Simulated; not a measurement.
TiS2 (P-3m1): Drude plasma energy along x against volume

The cell of TiS2 (P-3m1) is scaled evenly and the response computed anew at each volume, on one mesh. The atoms keep their fractional positions. x, y and z are the Cartesian axes of the input cell.

Symmetry: P-3m1, No. 164, trigonal system. Conventional cell: a = 3.412 Å, b = 3.412 Å, c = 5.695 Å, α = 90.00°, β = 90.00°, γ = 120.00°. Ti on site a has 6 S at 2.43 Å as nearest neighbours. S on site d has 3 Ti at 2.43 Å as nearest neighbours.

Method: PBE, independent particles, k-mesh 12×12×5 with interpolation inside its cells, Gaussian parameter 0.1 eV.

Launch of the response step: `dft run input.yaml --threads 4 --pin off --max-ram 8192MiB --backend cpu --events-out ev --progress --plain --runs-dir out`. The series took 15.4 min in all, on 4 threads of Intel(R) Xeon(R) Processor @ 2.50GHz (Skylake/Cascade Lake), with other jobs on the host.

```
V/V₀  V (Å³, primitive cell)  Drude plasma energy along x (eV)
0.94                   53.97                                 ?
0.96                   55.12                             1.477
0.98                   56.27                             1.332
1.00                   57.42                             1.200
1.02                   58.57                             1.083
1.04                   59.71                             0.978
1.06                   60.86                             0.887
```

For small changes the quantity should be close to linear in ln V.

Working, on the rows shown:

| x = ln(V/V₀) | y = Drude plasma energy along x |
| --- | --- |
| -0.040822 | 1.477 |
| -0.0202027 | 1.332 |
| 0 | 1.2 |
| 0.0198026 | 1.083 |
| 0.0392207 | 0.978 |
| 0.0582689 | 0.887 |

Means: x̄ = 0.0093779, ȳ = 1.1595. Σ(x − x̄)(y − ȳ) = -0.04096, Σ(x − x̄)² = 0.006873. Slope = -0.04096 / 0.006873 = -5.96; intercept = ȳ − slope · x̄ = 1.2154. The line misses the rows shown by at most 0.019 eV.

Predict the last column of the withheld row from the fit.

At x = -0.061875 the line gives y = 1.5841 eV. The run gave 1.635 eV, so the extrapolation is off by 0.051 eV, 7 % of the range in the table. Beyond its data the fit drifts from the curve.

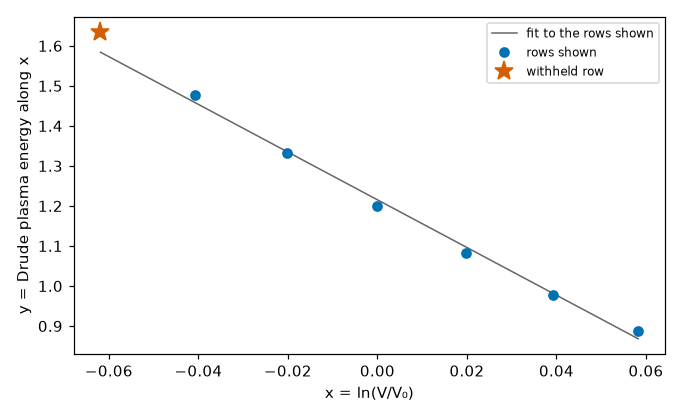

Between the rows on either side of x = 0 the slope is (1.083 − 1.332) / (0.019803 − (-0.020203)) = -6.224. So d ln ωp/d ln V = -5.19; free electrons would give −0.50. The cell comes from an older database entry, whose edges can be off by a per cent or so. The values come from a sum over the points of one k-mesh and carry its error, which is largest for Fermi-surface quantities.

[Logs are printed without paths, hosts, clocks, repeated set-up lines and the standing remarks that a program may print on its own settings, such as how far it seeks lower states.]
